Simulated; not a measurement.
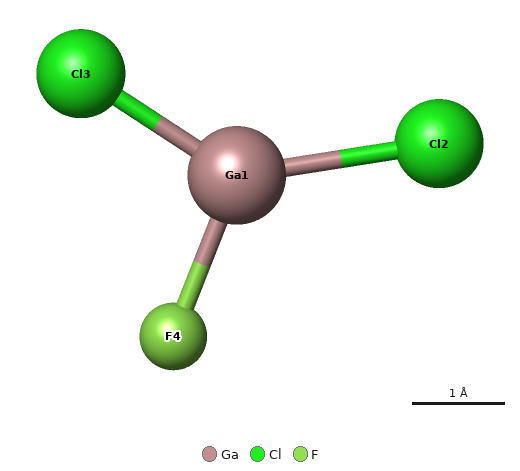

Figure 1. The structure (ball-and-stick view, seen on its broad side; atoms are numbered from 1 in the order of the input). Sticks mark near contacts. Bond lengths as drawn: Cl–Ga 2.03 to 2.25 Å and F–Ga 1.91 Å.

**GaCl2F (charge +4): single-point calculation**

System: GaCl2F, charge +4.
Method: RKS PBE0/cc-pVTZ-DK.

Some settings of this run were made unusual or wrong on purpose. The geometry was changed on purpose from one at this level: r2SCAN-D4/def2-SVP. Figures and captions count atoms from 1; the log counts them from 0 in places.

**Input file**
```yaml
crystal:
  periodic: [false, false, false]
  atoms:
    - {symbol: Ga, position_ang: [0.034889, 0.029006, 0.147095]}
    - {symbol: Cl, position_ang: [2.265718, -0.206490, 0.014143]}
    - {symbol: Cl, position_ang: [-1.329013, 1.534399, 0.121193]}
    - {symbol: F, position_ang: [-1.062419, -1.509405, -0.151744]}
basis:
  gaussian: {orbitals: cc-pVTZ-DK}
total_charge: 4
hamiltonian: {xc: {name: PBE0}}
scf: {lower_state_search: off}
output: {forces: true}
```

Launch command:
```bash
dft run in.yaml --threads 4 --pin off --events-out ev --progress --plain --max-ram 3916MiB
```

**Output**
```
Functional definition: PBE0
  name "PBE0"
  cite "Adamo & Barone, J. Chem. Phys. 110, 6158 (1999) doi:10.1063/1.478522"
  cite "Perdew, Burke & Ernzerhof, Phys. Rev. Lett. 77, 3865 (1996) doi:10.1103/PhysRevLett.77.3865"
  parent pbe
  parameter a = 0.25
  parameter kappa = 0.804
  parameter beta = 0.06672455060314922
  exchange = (1 - a)*pbe_x(kappa = kappa, mu = beta*pi^2/3) + a*exact_x
  correlation = pbe_c(beta = beta)
these checks for a lower state are left out or cut short: stability, starts, cluster_reference, orbital_swaps, neighbouring_geometries, increment
1172 factors; their error is unknown
mean field evaluation 1: about -80562.3232 eV, gradient 1.7e2 eV
mean field evaluation 2: about -79129.7476 eV, gradient 5.6e2 eV
mean field evaluation 4: about -80541.6274 eV, gradient 1.5e2 eV
mean field evaluation 8: about -80635.0232 eV, gradient 1.5e1 eV
mean field evaluation 16: about -80636.4509 eV, gradient 1.9e0 eV
mean field -80636.86045725 eV, -2963.3499641767 hartree, gradient 1.1e-6 eV, S^2 0.000000; 0 other end points of the search recorded, 0 dependent functions left out
the calculation of the forces begins
reference -80636.86048049 eV, -2963.3499650307 hartree; 35, 35 occupied and 106, 106 virtual orbitals, 1172 factors
Total energy: -80636.86048049 eV, -2963.3499650307 hartree
Relativity: scalar
Atom 0 at     0.034889     0.029006     0.147095 Å, force     0.634903    -3.855150     0.124735 eV/Å
Atom 1 at     2.265718    -0.206490     0.014143 Å, force     3.339420    -0.471676    -0.149776 eV/Å
Atom 2 at    -1.329013     1.534399     0.121193 Å, force    -3.936094     3.199192    -0.116264 eV/Å
Atom 3 at    -1.062419    -1.509405    -0.151744 Å, force    -0.038229     1.127634     0.141304 eV/Å
Dipole moment:     0.848136     0.597885     0.062913 e Å
Checks for a lower state left out: stability, starts, cluster_reference, orbital_swaps, neighbouring_geometries, increment
```

**What the run reported**

| quantity | value |
| --- | --- |
| outcome | converged |
| total energy | −80636.8605 eV |
| largest force (length of the vector) | 5.074 eV/Å |
| hardware | 4 threads of Arm Neoverse V1, 23 GiB of memory available, shared host |
| wall time | 4.2 s (CPU time 16 s) |
| peak memory | 0.38 GiB |

**Diagnosis**

A setting was made wrong on purpose: charge. The program still converged; that alone doesn't make its numbers results for the intended system.
